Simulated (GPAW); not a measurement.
## BaTe (Fm-3m): refractive index against wavelength

The refractive index of BaTe (Fm-3m) below the direct gap (1.73 eV on the mesh) is read from one computed spectrum, n = √(Re ε).

It takes space group Fm-3m (No. 225, cubic). The conventional cell has a = 6.820 Å, b = 6.820 Å, c = 6.820 Å, α = 90.00°, β = 90.00°, γ = 90.00°. Ba on site a is surrounded by 6 Te at 3.41 Å. Around Te on site b lie 6 Ba at 3.41 Å.

Method: GPAW 26.7.0, PBE, RPA, k-mesh 8×8×8, local fields up to 50 eV, Lorentzian half width 0.1 eV.

Launch of the response step: `OMP_NUM_THREADS=1 python df.py`. The run took 59 s, its band step included, on 1 thread of Intel(R) Xeon(R) 6975P-C (Granite Rapids) (shared host).

| wavelength (nm) | photon energy E (eV) | n |
| --- | --- | --- |
| 3000 | 0.413 | 2.4571 |
| 2000 | 0.620 | 2.4726 |
| 1550 | 0.800 | 2.4926 |
| 1310 | 0.946 | 2.5143 |
| 1064 | 1.165 | ? |

In the single-oscillator model n² − 1 = E₀E_d/(E₀² − E²), so 1/(n² − 1) = E₀/E_d − E²/(E₀E_d) is linear in E².

Working, on the rows shown:

| x = E² (eV²) | y = 1/(n² − 1) |
| --- | --- |
| 0.170801 | 0.198517 |
| 0.384302 | 0.195551 |
| 0.639837 | 0.191826 |
| 0.895757 | 0.18791 |

Means: x̄ = 0.52267, ȳ = 0.19345. Σ(x − x̄)(y − ȳ) = -0.004331, Σ(x − x̄)² = 0.2959. Slope = -0.004331 / 0.2959 = -0.01464; intercept = ȳ − slope · x̄ = 0.2011. Turned back into n, the line misses the rows shown by at most 0.00049.

**Question.** What does the fit predict for the withheld row, and how well does it do?

**Answer.** At x = 1.3578 the line gives y = 0.18123, that is 2.5530. The run gave 2.5592, so the extrapolation is off by 0.0062, 6 % of the range in the table. Beyond its data the fit drifts from the curve.

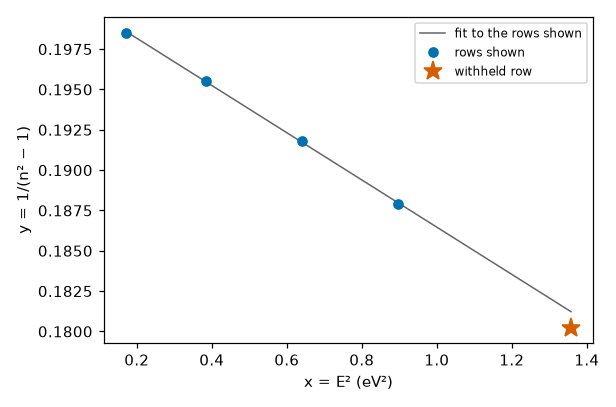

Refitted with all rows, the slope is -0.01544 and the intercept 0.20145. These give E₀ = √(intercept/−slope) = 3.61 eV and E_d = E₀/intercept = 17.9 eV; E₀ is 2.1 times the direct gap. The electronic limit at long wavelengths, without lattice vibrations, is n = √(1 + 1/intercept) = 2.442. The cell comes from an older database entry, whose edges can be off by a per cent or so. Excitons are left out; PBE gaps are as a rule too small. The values come from a sum over the points of one k-mesh and carry its error, which grows as the direct gap shrinks. Spin-orbit coupling is left out.
